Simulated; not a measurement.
# Charge state −1 of Li_Si in SiO2 (P3_121), part 2 of 2

Aim: the structure, spin and electronic states of Li_Si in SiO2 (P3_121) with charge −1. The model is a cell of 72 host atoms with 1 Si taken out and 1 Li put in.

Plane-wave PAW DFT, r2SCAN; relaxation and single points of a defect supercell at fixed charge in a uniform background.

So far: The structure; Relaxation, r2SCAN.

### Step 3. Levels and charges at this geometry

Level of this step: plane-wave PAW DFT, r2SCAN; single point of a charged defect supercell on the structure relaxed with r2SCAN; PAW set soft_1.

Defect states can disperse in a cell of this size, so the energy is taken again at a 2×2×2 shifted mesh, on the relaxed structure. This run also reports how far each state near the gap is spread, and the spin density at the nuclei.

The sampling is now a 2×2×2 shifted mesh.

File qm1_M2.point/input.yaml:

```yaml
crystal:
  checkpoint: "../qm1_M2.relax.run"
  host: checkpoint
total_charge: -1
basis:
  ecutwfc: 500
  xc_grid: 2
hamiltonian:
  xc: r2scan
  pseudopotentials: { kind: paw, paw: { folder: soft_1 } }
kpoints:
  mp_grid: { grid: [2, 2, 2], shift: [0.5, 0.5, 0.5] }
magnetization:
  spin_polarized: true
  initial_magnetization: 2
  spin_locking: { lock_magnetization: hard }
scf:
  occupations: { method: fermi_dirac, width: 0.01 }
  max_iter: 100
output:
  forces: true
  eigenvalues: true
  charged_corrections:
    epsilon: [2.49, 2.49, 2.52]
    static_epsilon: [4.64, 4.64, 4.86]
    defect_position: [0.265514, 0.265514, 0.5]
  eigenstates: { localisation: true }
  populations: true
  efg: {}
  band_densities: [{ bands: [v1, v1] }, { bands: [c1, c1] }]
  write_density: true
  write_potential: true
  volumetric_format: npy
  elf: true
checkpoint:
  read: "../qm1_M2.relax.run"
  write: "../qm1_M2.point.run"
  compress: false
  write_wavefunctions: false
  write_every: 100000
```

On the command line:

```bash
> dft run input.yaml --threads 4 --pin off --max-ram 15073MiB --backend cpu --events-out ev --progress --plain --runs-dir out
```

Numbers of over 12 decimals in the logs are rounded to 6 here.

The program printed:

```text
[...]
crystal.checkpoint: the structure is that of <dir>, a `relax` run, at its step 9: its result, under r2scan at a charge of -1 e; 72 atoms read, 0 with a starting moment; crystal.structure_sha256 for this input is
[...]
Crystal: 72 atoms, lattice volume = 908.797 Å³
Basis set: ecut = 500 eV, 23025 PW (Γ), exchange–correlation on 144×144×160 points (8 copies of the dense FFT grid, shifted against one another)
Bands: 265, of which v1, the nominal top of the filled ones, is band 192 counted from 1 (191 counted from 0)
Symmetry: 1 space group operations
[...]
k-points: 4 of 8 (time reversal used)
[...]
Stability of the state it starts from, as read at its close in the collinear treatment: not read, because the mixer in use, unlike msr1, does not test its closes by its own steps (another_mixer); its run was given moments
Starting moments: Σ|m| = 2 μB on 72 of 72 sites; this step starts from the density that it was given
[...]
SCF iter  12: F=-42274.092092 eV  HF=-42274.092092 eV  |F-HF|=8.46e-9  |Δ(HF+E_count)|=   6.42e-9  Δρ=1.24e-6 (↑4.45e-7 ↓1.24e-6)  dr2=2.08e-8  dr2_τ=2.69e-10  dr2_m=2.32e-9  M=2.000 μB ∫|m|=2.222 μB  ethr=1.11e-11  ⟨swp⟩=9.0  Hψ=10860  notcnv=0
SCF 1 converged in 12 iterations: F = -42274.092092 eV  dr2 = 2.08e-8
[...]
this state was not tested for a lower state beside it, because the mixer in use, unlike msr1, does not test its closes by its own steps (another_mixer; see scf.mixing.algorithm and scf.lower_state_search)
SCF converged after 12 iterations
Magnetization: 2.0000 μB (193.0000 up, 191.0000 down)
Absolute magnetization: 2.2224 μB (∫|ρ↑−ρ↓|, with the PAW one-centre terms)
[...]
Per-site moments (μB) at R_I (Å): [(-1.220326623518137e-6, 0.665194), (-0.00120755, 0.654006), (-3.1115645363813763e-5, 0.664631), [... 69 left out ...]
Free energy (F): -42274.092092 eV
[...]
Internal energy: -42274.092092 eV  (E = F + TS)
E sigma→0 (E₀):  -42274.092092 eV
Fermi energy:    3.201396 (↑ 5.711143, ↓ 3.201396) eV
[...]
--- Forces (eV/Å), atoms counted from 1 ---
  atom   1  Si     0.00132303     0.00163963    -0.00120131
  atom   2  Si    -0.02065284    -0.00202033    -0.00467958
  [... 1 atom left out ...]
  atom   4  O      0.01318367    -0.00633458     0.01183949
  [... 4 atoms left out ...]
  atom   9  O     -0.00597118    -0.01074311    -0.01184497
  atom  10  Li     0.01151515     0.01699356    -0.00200875
  [... 1 atom left out ...]
  atom  12  Si     0.00749112    -0.01369561     0.00842477
  [... 1 atom left out ...]
  atom  14  O     -0.00401462    -0.01782594     0.00807109
  [... 1 atom left out ...]
  atom  16  O     -0.01592004     0.00934859     0.00047775
  [... 13 atoms left out ...]
  atom  30  Si    -0.00695964    -0.00420398    -0.01287614
  [... 1 atom left out ...]
  atom  32  O      0.00330885     0.00315723    -0.01078881
  [... 5 atoms left out ...]
  atom  38  Si    -0.00164603     0.00968569     0.01260047
  [... 34 atoms left out ...]
  max |Σ_I F_I| component: 1.90e-3 eV/Å
--- PAW observables at the nuclei: V_zz in 10²¹ V/m², potentials from the cell's mean, atoms counted from 1 ---
  [... 2 lines on atoms farther from the defect left out ...]
  atom   2  Si V_zz =    -3.126295   η = 0.3234   by run symmetry: allowed
            electrostatic potential = -1354.641741 V   contact ρ = 12846.093577 e/Å³   contact ρ_s (e/Å³): all electrons -0.185588, valence -0.180174
  [... 2 lines on atoms farther from the defect left out ...]
  atom   4  O  V_zz =   +10.841138   η = 0.7962   by run symmetry: allowed
[...]
atom   9  O  V_zz =   +12.565631   η = 0.7624   by run symmetry: allowed
[...]
atom  10  Li V_zz =    -0.038924   η = 0.1192   by run symmetry: allowed
[...]
atom  12  Si V_zz =    -3.358364   η = 0.2326   by run symmetry: allowed
[...]
atom  14  O  V_zz =   +12.528261   η = 0.7581   by run symmetry: allowed
[...]
atom  16  O  V_zz =   +10.126682   η = 0.8615   by run symmetry: allowed
[...]
atom  30  Si V_zz =    -2.710062   η = 0.6406   by run symmetry: allowed
[...]
atom  32  O  V_zz =    +8.870553   η = 0.1859   by run symmetry: allowed
[...]
atom  38  Si V_zz =    -2.698680   η = 0.5493   by run symmetry: allowed
[...]
F Makov-Payne    = n/a  (the rows are of the electrons' constant alone; dft place-levels tells what screens the charge)
[...]
--- Band table (eV; the first three rows and the last of 8) ---
[...]
[... further k-points left out ...]
--- Löwdin populations: 72 sites ---
  site symbol       q [e]    m [muB]
     0     Si      2.2035    -0.0002
     1     Si      2.2477    -0.0163
  [... 1 atom left out ...]
     3      O      6.7174     0.4670
  [... 4 atoms left out ...]
     8      O      6.6853     0.5163
     9     Li      2.2225    -0.0069
  [... 1 atom left out ...]
    11     Si      2.2522    -0.0154
  [... 1 atom left out ...]
    13      O      6.6857     0.5135
  [... 1 atom left out ...]
    15      O      6.7383     0.4274
  [... 13 atoms left out ...]
    29     Si      2.2420    -0.0130
  [... 1 atom left out ...]
    31      O      6.7949    -0.0003
  [... 5 atoms left out ...]
    37     Si      2.2414    -0.0147
  [... 34 atoms left out ...]
  spilling = 0.013415 (of n_electrons = 384.000000)
--- Band densities, each state counted as filled ---
  window                                       electrons  max residual (eV)  cut levels
  bands: [v1, v1]                    1.000000 + 1.000000             2.0e-4           0
  bands: [c1, c1]                    1.000000 + 1.000000             2.8e-4           0
```

Elapsed: 6 min, on 4 threads of Arm Neoverse V1, shared host; peak memory 6.3 GiB.

Under r2SCAN at a 2×2×2 shifted mesh the largest force component on this structure is 0.02 eV/Å.

States next to the filling edge at the first k-point, on the run's own zero (eigenstates.tsv). The participation number counts the atoms that a state is spread over, of 72; bands count from 0.

```
spin  band  energy (eV)  occupation  participation  largest share on  share
down   185        2.244        1.00            3.4                O9   0.52
down   186        2.342        1.00            4.1               O14   0.46
down   187        2.461        1.00            5.8                O4   0.28
down   188        2.789        1.00            5.7                O4   0.30
down   189        2.833        1.00            4.1                O4   0.42
down   190        2.968        1.00            3.9               O16   0.42
down   191        3.428        0.00            3.7                O9   0.39
down   192        3.557        0.00            3.5               O14   0.41
down   193        9.284        0.00           62.5               O61   0.03
down   194        9.990        0.00           54.7               O23   0.03
down   195       10.024        0.00           47.6                O5   0.05
  up   187        1.805        1.00           17.0                O4   0.14
  up   188        1.834        1.00           16.1               O16   0.17
  up   189        2.016        1.00            3.6                O9   0.50
  up   190        2.096        1.00            3.7               O14   0.49
  up   191        2.254        1.00            5.4                O4   0.35
  up   192        2.571        1.00            3.5               O16   0.44
  up   193        9.268        0.00           62.8               O59   0.03
  up   194        9.975        0.00           54.5               O23   0.03
  up   195       10.008        0.00           47.7                O5   0.05
  up   196       10.212        0.00           57.0               O67   0.04
  up   197       10.714        0.00           56.3               O27   0.03
```

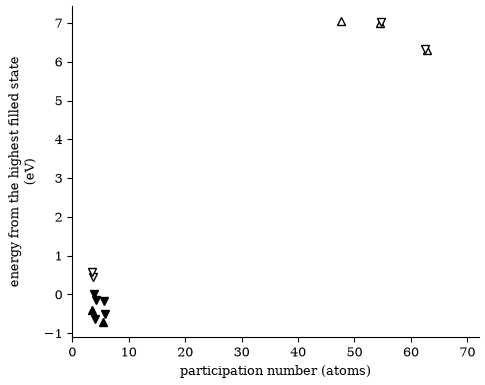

States next to the filling edge at the first k-point: energy against spread. Filled marks are occupied, open marks empty; triangles up and down are the spins.

Under r2SCAN at the first k-point of a 2×2×2 shifted mesh, the highest filled state is spin down, spread over 4 of 72 atoms, and the lowest empty one, 0.46 eV above it, is spin down, spread over 4 of 72 atoms.

Löwdin populations of the atoms near the centre, and their excess over far atoms of the same element, which can also hold differences between inequivalent host sites (the log counts sites from 0):

```
atom  distance from the centre (Å)  electrons  excess
Li10                          0.14      2.222       -
  O4                          1.69      6.717  -0.078
 O16                          1.77      6.738  -0.058
 O14                          1.85      6.686  -0.110
  O9                          1.90      6.685  -0.111
 Si2                          3.06      2.248   0.042
Si12                          3.08      2.252   0.047
Si30                          3.10      2.242   0.037
```

The largest moments in the atoms' spheres: O14 0.37, O9 0.37, O4 0.33, O16 0.30, O42 0.03, O35 0.03 μB.

Contact couplings A = (2/3) μ0 ge μB gN μN ρs / (2S h), for each element's most abundant magnetic isotope:

```
atom  isotope  distance from the centre (Å)  contact spin density (e/Å³)  A (MHz)
 O14      17O                          1.85                        0.525    -23.6
  O9      17O                          1.90                        0.469    -21.1
  O4      17O                          1.69                        0.385    -17.3
 O16      17O                          1.77                        0.334    -15.0
Si38     29Si                          3.14                       -0.205     13.5
Si30     29Si                          3.10                       -0.196     12.9
 Si2     29Si                          3.06                       -0.186     12.2
Si12     29Si                          3.08                       -0.176     11.6
 O33      17O                          4.23                       0.0838     -3.8
Li10      7Li                          0.14                      -0.0267     -3.4
```

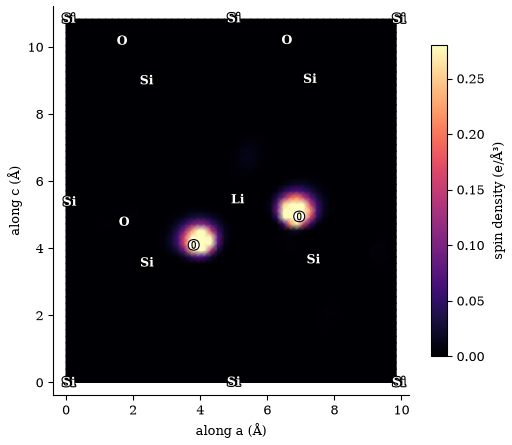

Spin density in the ac plane at fractional y = 0.266, through the centre, with atoms of Si and O and Li within 0.45 Å of it.

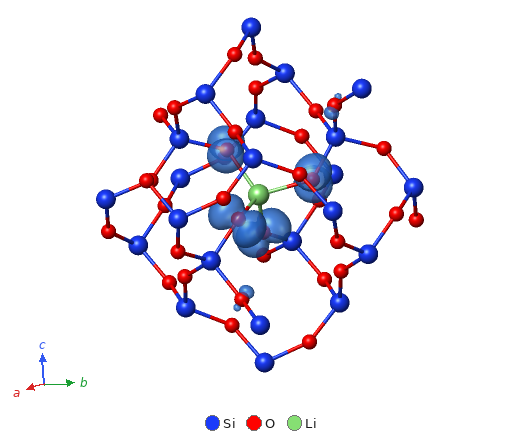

Surface of spin density = 0.064 e/Å³, which holds about 70 % of the integral of its size. Atoms within 5.5 Å of the centre are drawn.

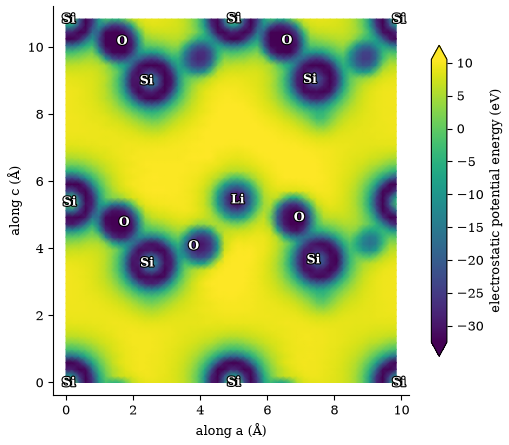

Electrostatic potential energy in the ac plane at fractional y = 0.266, through the centre, with atoms of Si and O and Li within 0.45 Å of it. With pseudopotentials it is smooth inside the atoms' cores, unlike the true potential.

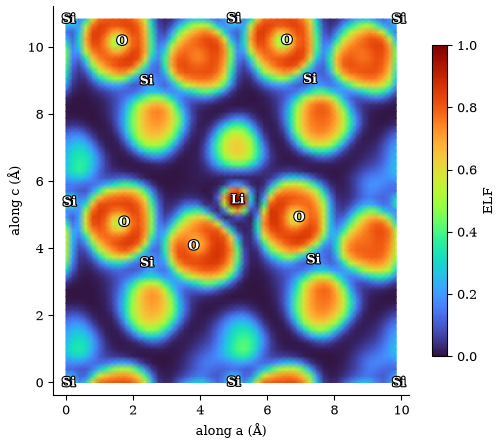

ELF in the ac plane at fractional y = 0.266, through the centre, with atoms of Si and O and Li within 0.45 Å of it. It is the smooth field of the valence electrons, not physical close to the nuclei.

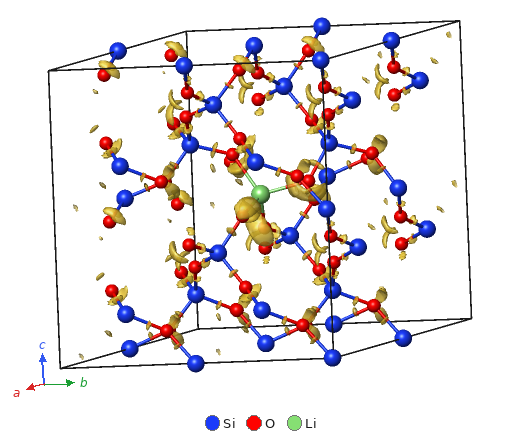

Surface of ELF = 0.85. Bonds to atoms that aren't drawn are left out.

From the caveats of place-levels on the r2SCAN run of this state at a 2×2×2 shifted mesh, each cut to its opening words:

- charge −1 (2 μB): its displacements don't fall off away from the defect: farther atoms stand 0.052 Å off the host's places
- charge −1 (2 μB): flagged: stability check not made

### Step 4. Summary of results

```yaml
charge: −1
total_moment: 2.00 μB, locked in the input
energy_gained_in_the_first_finished_relaxation_of_this_state_as_set_up: 3.80 eV, from the randomly displaced start
largest_displacement_from_the_ideal_sites: 0.37 Å
neighbours_of_li10: O 1.79, O 1.79, O 1.80, O 1.80, Si 3.08, Si 3.09, Si 3.10 Å
correction_by_place_levels_image_charge_and_alignment_r2scan: 0.59 eV
move_of_li10_off_its_site: 0.13 Å
highest_filled_state_at_the_first_k_point: spin down, spread over 4 of 72 atoms
lowest_empty_state_at_the_first_k_point: 0.46 eV above it, spin down, spread over 4 of 72 atoms
largest_moment_in_an_atom_s_sphere: 0.37 μB on O14; 1 other comes within a tenth of that
largest_contact_hyperfine_coupling: -24 MHz (17O, O14)
```

In words: At charge −1 the cell relaxes by 3.80 eV from its start (a figure that depends in part on that start) in its first finished relaxation; after the last one (r2SCAN) atoms stand up to 0.37 Å from the ideal sites; at the first k-point the highest filled state is spread over 4 of 72 atoms and the lowest empty one lies 0.46 eV above it. place-levels (r2SCAN) holds charge −1 at 2 μB (lowest) and 0 μB (0.66 eV over the lowest), and puts (0/−1) at 1.81 eV and (−1/−2) at 2.71 eV above the valence top, with a gap of 6.60 eV. The energy fell by 3.796 eV from the randomly displaced start; against the sites as typed, O9 ends farthest off, by 0.37 Å, once the mean shift is taken out. Against a neutral run at the same places, place-levels reads the difference in charge as narrow (1.61 Å where it is widest against the cell, wide from 1.88 Å); the carrier so read can be that of either run. Limits: r2SCAN makes the gap too small and tends to spread out bound carriers.

[Logs are printed without paths, hosts, clocks, repeated set-up lines and the standing remarks that a program may print on its own settings, such as how far it seeks lower states.]

[Hosts, paths, dates, database ids (printed as entryN), source tags and the programs' standing remarks are cut or masked in the printed files.]

[A defect's name tells the site on which it was built; relaxed atoms can leave that site.]

[For some hosts the program warned that the k-mesh of the response run may be too coarse for force constants and the static dielectric constant; such warnings are not shown here.]
